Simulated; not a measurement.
# How Ba2HN absorbs and reflects light, part 2 of 2

Wanted: where Ba2HN starts to absorb, how strongly, and its refractive index.

DFT, PBE, plane-wave PAW, default files, scalar-relativistic, independent-particle optical response without local fields.

So far. Step 2 (Ground state and bands): There is a gap, 1.08 eV on the path, so no carriers' term is needed. The cell is left with a pressure of 0.2 GPa and forces up to 0.07 eV/Å, as it stands unrelaxed at this level.

### Step 3. Spectrum

With the density converged, the vertical transitions are summed over the zone.

This step: DFT, PBE, plane-wave PAW, default files, scalar-relativistic, independent-particle optical response without local fields.

input.yaml

```yaml
crystal:
  lattice:
    - [2.013, 1.1622060919, 6.831]
    - [-2.013, 1.1622060919, 6.831]
    - [0.0, -2.3244121838, 6.831]
  atoms:
    - { symbol: Ba, position: [0.75996, 0.75996, 0.75996] }
    - { symbol: Ba, position: [0.24004, 0.24004, 0.24004] }
    - { symbol: "N", position: [0.5, 0.5, 0.5] }
    - { symbol: H, position: [0.0, 0.0, 0.0] }
kpoints:
  mp_grid: { grid: [7, 7, 7] }
scf:
  occupations: { method: fixed }
hamiltonian:
  xc: pbe
  pseudopotentials: { kind: paw }
output:
  optics:
    e_range: [0, 22]
    de: 0.05
    sigma: 0.1
    nscf_kmesh: { grid: [10, 10, 10] }
    bands: { spectra_wanted_up_to: 22 }
```

Run with:

```sh
dft run input.yaml --threads 4 --pin off --max-ram 8192MiB --backend cpu --events-out ev --progress --plain --runs-dir out
```

Numbers of over 12 decimals in the logs are rounded to 6 here.

The program printed:

```text
[...]
Crystal: 4 atoms, lattice volume = 95.888 Å³
Basis set: ecut = 420 eV, 1895 PW (Γ), FFT grids on a1−a3, a2−a3, a3
Bands: 17, of which v1, the nominal top of the filled ones, is band 13 counted from 1 (12 counted from 0)
Symmetry: 12 space group operations
[...]
k-points: 44 of 343
[...]
SCF iter   1: F=—  HF=-12300.989809 eV  |F-HF|=—  |Δ(HF+E_count)|=         —  Δρ=1.45e-3  dr2=1.87e-3  ethr=1.77e-3  ⟨swp⟩=4.9  Hψ=3650  notcnv=0  defer=84
[...]
SCF iter  10: F=-12300.989849 eV  HF=-12300.989849 eV  |F-HF|=1.82e-12  |Δ(HF+E_count)|=  5.46e-12  Δρ=1.90e-8  dr2=4.31e-13  ethr=1.00e-12  ⟨swp⟩=5.1  Hψ=3340  notcnv=0
SCF 1 converged in 10 iterations: F = -12300.989849 eV  dr2 = 4.31e-13
[...]
NSCF: frozen V_eff on 116 k-points
[...]
output.optics: what the bands over the 59 summed would add to eps1, eps2 and the energy-loss function is held between a lower and an upper bound (14 Lanczos steps). eps1, eps2 and their loss function (loss_summed_bands) are given on every row as the summed bands alone make them. Along an axis, on a row where the two bounds hold the loss function to about 1 % of the greater of itself and 0.5 % of |1/eps|, its cell (loss_completed) is given, with the completed eps1 and eps2 that it is formed of (a cell that is left empty reads nan in the table and null in the record). The two bounds hold it so along every axis on all 441 rows up to 22.000 eV. [rest of the remark cut]
SCF converged after 10 iterations
Free energy (F): -12300.989849 eV
[...]
Internal energy: -12300.989849 eV  (E = F + TS)
E sigma→0 (E₀):  -12300.989849 eV
Fermi energy:    7.741249 eV
[...]
--- Band table (eV; the first three rows and the last of 44) ---
  k-point 0: bands = [... 9 lower, 4.8536, 6.2972, 7.1278, 7.1278, 10.9341, 11.0723, 11.3567, 11.3567]
  k-point 1: bands = [... 9 lower, 4.8515, 6.5992, 7.2175, 7.3308, 10.3777, 10.9069, 11.2454, 11.5607]
  k-point 2: bands = [... 9 lower, 5.0711, 7.0329, 7.3714, 7.3727, 9.7366, 10.4550, 11.1576, 12.0265]
  k-point 43: bands = [... 9 lower, 4.9416, 6.9216, 7.1053, 7.2256, 9.9241, 10.1888, 11.3608, 11.8664]
```

Run time: 50 s. Hardware: 4 threads of Arm Neoverse V2, shared host; peak memory 2.2 GiB.

Numbers from this step:

```
electronic dielectric constant ε∞, mean over x, y and z (by symmetry where fewer were run)                                                          : 7.240
absorption onset, first axis (α over 10⁴ cm⁻¹, or the direct gap if that lies higher)                                                               : 1.386 eV
main peak of Im epsilon, first axis                                                                                                                 : 3.108 eV
photocurrent from vertical transitions in a film 500 nm thick on a perfect mirror (two passes), AM1.5G, no front reflection, all carriers collected : 32.49 mA/cm²
least direct gap on the mesh                                                                                                                        : 1.378 eV
bands summed                                                                                                                                        : 59
spectra valid up to                                                                                                                                 : 22.43 eV
program's estimate of the k-sum error in Im epsilon                                                                                                 : 0.17 %
electrons in the f-sum                                                                                                                              : 23.66
```

The Im ε has structure finer than the step of the table below, so its rows give means over 1 eV, whole bins alone (the curve runs from 0 to 22 eV). Peaks (eV: height): E ∥ x or y 2.4: 7.44, 3.1: 7.67, 3.9: 6.28, 4.8: 6.94, 13.8: 3.26, 15.1: 2.73; E ∥ z 2.4: 13.9, 3.2: 7.99, 6.8: 5.86, 14.3: 3.67.

Im ε against photon energy; means over each step:

| photon energy (eV) | E ∥ x or y | E ∥ z |
| --- | --- | --- |
| 1 | 0.107 | 0.130 |
| 2 | 4.20 | 5.31 |
| 3 | 6.54 | 7.03 |
| 4 | 5.15 | 3.07 |
| 5 | 5.77 | 3.71 |
| 6 | 4.02 | 5.32 |
| 7 | 3.28 | 5.17 |
| 8 | 2.51 | 2.45 |
| 9 | 1.74 | 1.29 |
| 10 | 1.34 | 0.976 |
| 11 | 0.516 | 0.366 |
| 12 | 0.811 | 0.530 |
| 13 | 0.955 | 0.798 |
| 14 | 2.63 | 2.74 |
| 15 | 2.23 | 2.11 |
| 16 | 2.30 | 2.47 |
| 17 | 1.93 | 2.23 |
| 18 | 1.98 | 2.15 |
| 19 | 2.06 | 2.33 |
| 20 | 1.37 | 1.43 |
| 21 | 1.10 | 0.963 |

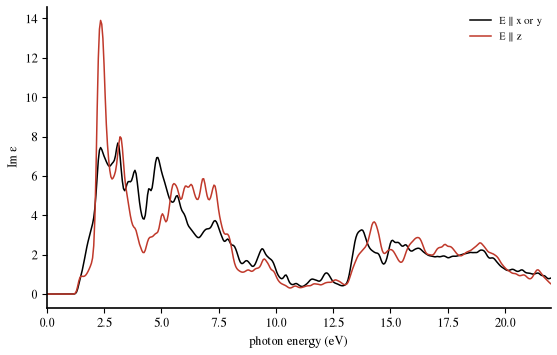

Im ε, plotted against photon energy.

Table of Re ε by photon energy:

| photon energy (eV) | E ∥ x or y | E ∥ z |
| --- | --- | --- |
| 0 | 7.24 | 7.25 |
| 2 | 10.4 | 13.0 |
| 4 | 2.08 | 1.75 |
| 6 | 0.187 | 2.73 |
| 8 | -0.140 | -1.70 |
| 10 | -0.217 | -0.173 |
| 12 | 1.75 | 1.66 |
| 14 | 1.04 | 2.82 |
| 16 | 0.777 | 1.35 |
| 18 | 0.513 | 0.232 |
| 20 | -0.453 | -0.877 |
| 22 | -0.338 | -0.646 |

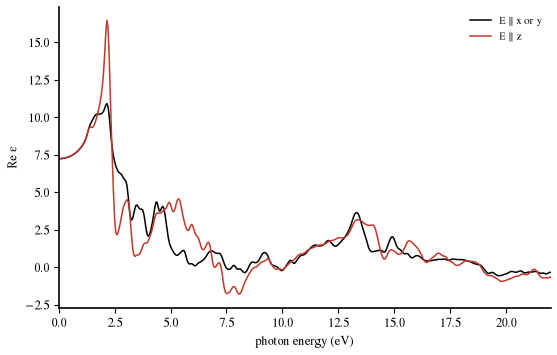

Re ε, plotted against photon energy.

Values under 1 per cm are given as 1. The absorption coefficient by photon energy:

| photon energy (eV) | E ∥ x or y (1/cm) | E ∥ z (1/cm) |
| --- | --- | --- |
| 0.00 | 1 | 1 |
| 1.00 | 1 | 1 |
| 2.00 | 1.1e5 | 51462 |
| 3.00 | 3.9e5 | 3.9e5 |
| 4.00 | 5.3e5 | 3.5e5 |
| 5.00 | 8.0e5 | 4.5e5 |
| 6.00 | 8.5e5 | 7.8e5 |
| 7.00 | 7.9e5 | 1.1e6 |
| 8.00 | 9.5e5 | 1.3e6 |
| 9.00 | 6.2e5 | 6.2e5 |
| 10.00 | 8.7e5 | 7.6e5 |
| 11.00 | 2.7e5 | 1.9e5 |
| 12.00 | 3.4e5 | 2.2e5 |
| 13.00 | 1.8e5 | 2.0e5 |
| 14.00 | 1.3e6 | 1.0e6 |
| 15.00 | 1.2e6 | 1.3e6 |
| 16.00 | 1.4e6 | 1.5e6 |
| 17.00 | 1.5e6 | 1.5e6 |
| 18.00 | 1.6e6 | 1.7e6 |
| 19.00 | 2.1e6 | 2.3e6 |
| 20.00 | 1.9e6 | 2.3e6 |
| 21.00 | 1.8e6 | 1.8e6 |
| 22.00 | 1.7e6 | 1.9e6 |

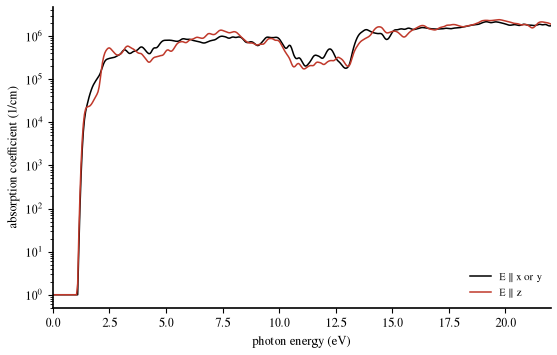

Absorption coefficient against photon energy.

The loss function −Im 1/ε at q → 0 has structure finer than the step of the table below, so its rows give means over 1 eV, whole bins alone (the curve runs from 0 to 22 eV). Peaks (eV: height): E ∥ x or y 8.5: 0.644, 10.2: 1.19, 10.6: 1.25, 14.6: 0.425; E ∥ z 8.7: 0.863, 10.2: 1.71, 21.1: 1.15.

Loss function −Im 1/ε at q → 0 against energy loss; means over each step:

| energy loss (eV) | E ∥ x or y | E ∥ z |
| --- | --- | --- |
| 1 | 0.00117 | 0.00149 |
| 2 | 0.0342 | 0.0236 |
| 3 | 0.0963 | 0.123 |
| 4 | 0.136 | 0.207 |
| 5 | 0.155 | 0.123 |
| 6 | 0.253 | 0.157 |
| 7 | 0.287 | 0.187 |
| 8 | 0.410 | 0.343 |
| 9 | 0.528 | 0.745 |
| 10 | 0.788 | 1.09 |
| 11 | 0.550 | 0.377 |
| 12 | 0.268 | 0.177 |
| 13 | 0.113 | 0.117 |
| 14 | 0.302 | 0.194 |
| 15 | 0.320 | 0.389 |
| 16 | 0.400 | 0.318 |
| 17 | 0.487 | 0.410 |
| 18 | 0.478 | 0.457 |
| 19 | 0.478 | 0.415 |
| 20 | 0.677 | 0.547 |
| 21 | 0.842 | 0.887 |

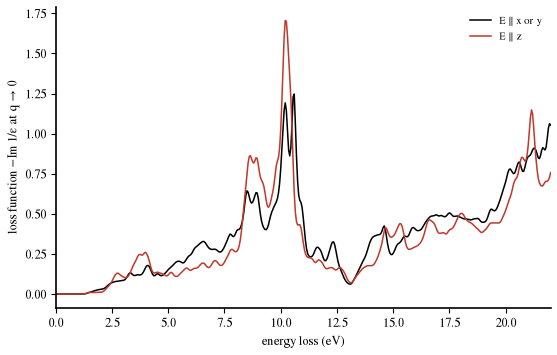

Loss function −Im 1/ε at q → 0, plotted against energy loss.

The reflectivity at normal incidence has structure finer than the step of the table below, so its rows give means over 1 eV, whole bins alone (the curve runs from 0 to 22 eV). Peaks (eV: height): E ∥ x or y 2.2: 32.8, 4.9: 31.0, 7.5: 25.9, 10.0: 22.0, 13.8: 17.6, 19.8: 28.6, 21.9: 31.9; E ∥ z 2.4: 42.1, 3.3: 33.9, 8.2: 46.6, 10.0: 21.9, 14.4: 20.3, 16.4: 19.3, 20.0: 36.7.

Reflectivity at normal incidence against photon energy; means over each step:

| photon energy (eV) | E ∥ x or y (%) | E ∥ z (%) |
| --- | --- | --- |
| 1 | 23.3 | 23.3 |
| 2 | 29.8 | 33.8 |
| 3 | 28.6 | 30.9 |
| 4 | 24.3 | 17.1 |
| 5 | 28.3 | 19.5 |
| 6 | 25.6 | 25.8 |
| 7 | 20.6 | 30.9 |
| 8 | 23.5 | 39.9 |
| 9 | 13.4 | 15.5 |
| 10 | 16.3 | 16.3 |
| 11 | 2.97 | 1.28 |
| 12 | 3.43 | 2.52 |
| 13 | 7.18 | 6.18 |
| 14 | 14.8 | 15.3 |
| 15 | 12.5 | 13.0 |
| 16 | 15.7 | 14.9 |
| 17 | 14.6 | 15.1 |
| 18 | 15.0 | 17.6 |
| 19 | 21.7 | 23.8 |
| 20 | 26.4 | 34.7 |
| 21 | 25.0 | 28.8 |

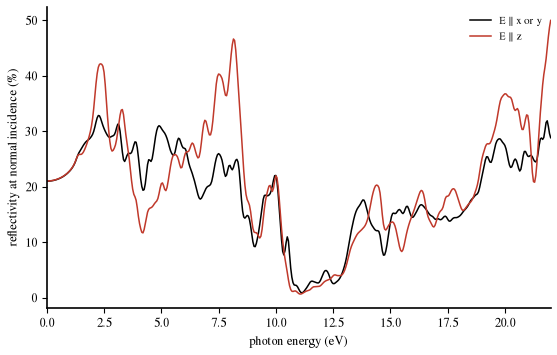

Reflectivity at normal incidence against photon energy.

From ε follow the optical constants at some laser and lamp lines:

| wavelength (nm) | n xy | k xy | R (%) xy | 1/α xy | n z | k z | R (%) z | 1/α z |
| --- | --- | --- | --- | --- | --- | --- | --- | --- |
| 1550 | 2.77 | 0.000 | 22.0 | over 1 mm | 2.77 | 0.000 | 22.1 | over 1 mm |
| 1064 | 2.90 | 0.000 | 23.8 | 257 µm | 2.91 | 0.001 | 23.8 | 129 µm |
| 633 | 3.25 | 0.518 | 29.1 | 97 nm | 3.51 | 0.230 | 31.1 | 219 nm |
| 532 | 3.19 | 1.159 | 32.5 | 37 nm | 3.69 | 1.863 | 42.1 | 23 nm |
| 405 | 2.69 | 1.388 | 30.8 | 23 nm | 2.51 | 1.340 | 28.9 | 24 nm |
| 365 | 2.28 | 1.153 | 24.6 | 25 nm | 1.84 | 1.630 | 31.4 | 18 nm |
| 248 | 1.98 | 1.587 | 30.5 | 12 nm | 2.23 | 0.886 | 20.5 | 22 nm |

Rows near the edge hang on the gap, which this functional as a rule makes too small, and phonon-assisted absorption is left out.

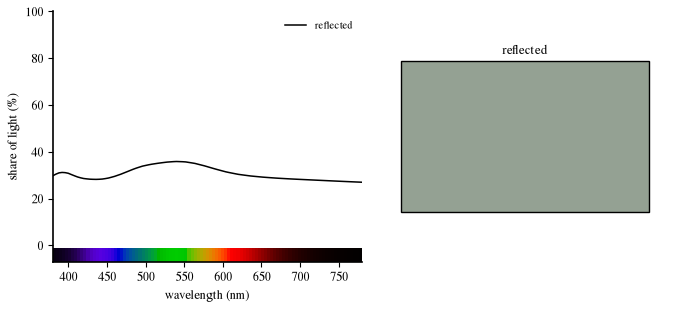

Light reflected across the visible range, with the colour that it makes of daylight (sRGB).

A polished face would reflect 34 % of daylight and look faintly green (CIE x = 0.313, y = 0.351 under D65).

The f-sum over the summed bands holds 23.7 of the cell's 26 electrons outside the frozen cores, 16 of which lie in bands more than 12 eV below the Fermi level, whose transitions come at higher energies. Up to 22 eV the strength has a mean oscillator energy of 7.0 eV, well above the main peak, so higher transitions carry much of it.

### Step 4. Static response with local fields

A static field by perturbation theory: the induced potential is included, and the Born charges come with it.

This step: DFT, PBE, plane-wave PAW, default files, scalar-relativistic, static field response by perturbation theory with local fields.

Changes to input.yaml since step 3:

```diff
@@ -17,8 +17,2 @@
   pseudopotentials: { kind: paw }
-output:
-  optics:
-    e_range: [0, 22]
-    de: 0.05
-    sigma: 0.1
-    nscf_kmesh: { grid: [10, 10, 10] }
-    bands: { spectra_wanted_up_to: 22 }
+dielectric: {}
```

The program printed:

```text
[...]
Crystal: 4 atoms, lattice volume = 95.888 Å³
Basis set: ecut = 420 eV, 1895 PW (Γ), exchange–correlation on 100×100×100 points (8 copies of the dense FFT grid, shifted against one another)
Bands: 17, of which v1, the nominal top of the filled ones, is band 13 counted from 1 (12 counted from 0)
Symmetry: 12 space group operations
k-points: 100 of 343 (irreducible under 2 space group operations, time reversal used)
[...]
SCF iter   1: F=—  HF=-12300.989720 eV  |F-HF|=—  |Δ(HF+E_count)|=         —  Δρ=1.46e-3  dr2=1.92e-3  ethr=1.77e-3  ⟨swp⟩=4.9  Hψ=8299  notcnv=0  defer=195
[...]
SCF iter   9: F=-12300.989840 eV  HF=-12300.989840 eV  |F-HF|=2.18e-11  |Δ(HF+E_count)|=  6.57e-10  Δρ=1.11e-7  dr2=1.47e-11  ethr=1.00e-12  ⟨swp⟩=5.2  Hψ=7768  notcnv=0
SCF 1 converged in 9 iterations: F = -12300.989840 eV  dr2 = 1.47e-11
[...]
DFPT response loops at Γ: preconditioner auto → Resta (q_TF=auto, 2.195 Å⁻¹)  ε∞=7.0 (no band partly filled); β = 1.00, the filter's whole step (`scf.mixing.beta` (0.50) is not read by the response loops at its default; to damp them type it under 1.00, their step now; it binds the ground state too); Broyden in place of MSR1
── the response to a field inside a basis, on 8×8×8 k-points: an SCF that follows is theirs, and a resumed run solves both again ──
Bands: 14, of which v1, the nominal top of the filled ones, is band 13 counted from 1 (12 counted from 0)
k-points: 60 of 512
[...]
Eigensolver: Dense (60 Hₖ)
SCF iter   1: F=—  HF=-12300.988028 eV  |F-HF|=—  |Δ(HF+E_count)|=         —  Δρ=1.34e-4  dr2=5.54e-6  ethr=1.00e-1
[...]
SCF iter   4: F=-12300.988032 eV  HF=-12300.988032 eV  |F-HF|=1.03e-7  |Δ(HF+E_count)|=   5.00e-7  Δρ=1.81e-5  dr2=8.73e-8  ethr=1.76e-9
SCF 1 converged in 4 iterations: F = -12300.988032 eV  dr2 = 8.73e-8
[...]
SCF converged after 9 iterations
Free energy (F): -12300.989840 eV
[...]
Internal energy: -12300.989840 eV  (E = F + TS)
E sigma→0 (E₀):  -12300.989840 eV
Fermi energy:    7.741245 eV
[...]
--- Band table (eV; the first three rows and the last of 100) ---
  k-point 0: bands = [... 9 lower, 4.8536, 6.2972, 7.1278, 7.1278, 10.9341, 11.0723, 11.3567, 11.3567]
  k-point 1: bands = [... 9 lower, 4.8515, 6.5992, 7.2175, 7.3308, 10.3777, 10.9069, 11.2454, 11.5607]
  k-point 2: bands = [... 9 lower, 5.0711, 7.0329, 7.3714, 7.3727, 9.7366, 10.4550, 11.1576, 12.0265]
  k-point 99: bands = [... 9 lower, 4.9416, 6.9216, 7.1053, 7.2256, 9.9241, 10.1888, 11.3608, 11.8664]
--- Dielectric response (ions clamped): 3 representative field directions + reference, inside a basis on a mesh of 512 k-points (Σ response iterations 12) ---
  ε∞ (high-frequency dielectric tensor):
        6.955364    -0.000000     0.000000
        0.000000     6.955364     0.000000
        0.000000     0.000000     6.279366
  Born effective charges Z* (e; rows j = field, columns β = displacement):
    site 0:
         2.74823   -0.00000    0.00000
         0.00000    2.74823    0.00000
         0.00000    0.00000    2.06525
    site 1:
         2.74823   -0.00000    0.00000
         0.00000    2.74823    0.00000
         0.00000    0.00000    2.06525
    site 2:
        -4.16039    0.00000   -0.00000
         0.00000   -4.16039   -0.00000
        -0.00000   -0.00000   -2.52275
    site 3:
        -1.33607    0.00000    0.00000
         0.00000   -1.33607   -0.00000
         0.00000   -0.00000   -1.60774
  Z* charge neutrality: 2.007e-3 e pre-enforcement
  solved inside a basis spanned on kpoints, on 8×8×8 k-points, its susceptibility summed on 12×12×12: ε∞ is read to err by 2.2e-2, Z* by 1.7e-2 e (field_mesh: kpoints solves on kpoints); Z* is corrected for what the basis lacks
```

The job ended after 40 s (4 threads; peak memory 1.2 GiB).

Numbers from this step:

- electronic dielectric constant ε∞, mean over x, y and z (by symmetry where fewer were run): 6.730

ε∞ with local fields:

```
6.96 0.00 0.00
0.00 6.96 0.00
0.00 0.00 6.28
```

Diagonal elements. Born, by row:

| atom | Z*xx (e) | Z*yy (e) | Z*zz (e) |
| --- | --- | --- | --- |
| Ba1 | 2.748 | 2.748 | 2.065 |
| Ba2 | 2.748 | 2.748 | 2.065 |
| N3 | -4.16 | -4.16 | -2.523 |
| H4 | -1.336 | -1.336 | -1.608 |

Mean Born charges are Ba +2.52, N -3.61 and H -1.43, against formal valences of +2, -3 and -1. They are far from isotropic: N has -4.16, -4.16 and -2.52 along x, y and z.

### Step 5. Summary of results

* gap on the path: 1.08 eV
* least direct gap on the path: 1.36 eV
* electronic dielectric constant ε∞, mean over x, y and z (by symmetry where fewer were run) (independent particles): 7.24
* absorption onset, first axis (α over 10⁴ cm⁻¹, or the direct gap if that lies higher): 1.39 eV
* main peak of Im epsilon, first axis: 3.11 eV
* photocurrent from vertical transitions in a film 500 nm thick on a perfect mirror (two passes), AM1.5G, no front reflection, all carriers collected: 32.5 mA/cm²
* electronic dielectric constant ε∞, mean over x, y and z (by symmetry where fewer were run) (static response with local fields): 6.73

In words: At this level (PBE, independent particles) Ba2HN has a mean ε∞ = 7.24 (6.73 with local fields) and n = 2.77 at 1550 nm (E ∥ x); absorption sets in near 1.4 eV, and Im ε peaks at 3.1 eV (E ∥ x). The gap is indirect (1.08 eV), so absorption without phonons can begin only at the direct gap of 1.36 eV. Absorption passes 10⁴ cm⁻¹ from the direct gap on, 1.38 eV, in the infrared, so it absorbs across the visible. Distinct maxima of Im ε, read by a parabola through the highest points, lie at 2.35 eV (7.4), 3.11 eV (7.7), 3.84 eV (6.3) and 4.83 eV (7.0) for E ∥ x or y. The static values by axis are 7.24 (xy), 7.25 (z). The f-sum over the summed bands holds 23.7 of the cell's 26 electrons outside the frozen cores, 16 of which lie in bands more than 12 eV below the Fermi level, whose transitions come at higher energies. Up to 22 eV the strength has a mean oscillator energy of 7.0 eV, well above the main peak, so higher transitions carry much of it. A polished face would reflect 34 % of daylight and look faintly green (CIE x = 0.313, y = 0.351 under D65). With local fields and the functional's kernel the static response is 6.73 against 7.24 for independent particles (-7 %). In the base spectrum excitons and phonon-assisted transitions are missing, and so are local fields; PBE gaps are as a rule too small, which pulls the onset down and ε∞ up. In the base run ε includes the program's bounded estimate of what the bands above those summed add. Spin-orbit coupling is left out although heavy atoms are present.

[Logs are printed without paths, hosts, clocks, repeated set-up lines and the standing remarks that a program may print on its own settings, such as how far it seeks lower states.]

[Hosts, paths, dates, database ids (printed as entryN), source tags and the programs' standing remarks are cut or masked in the printed files.]
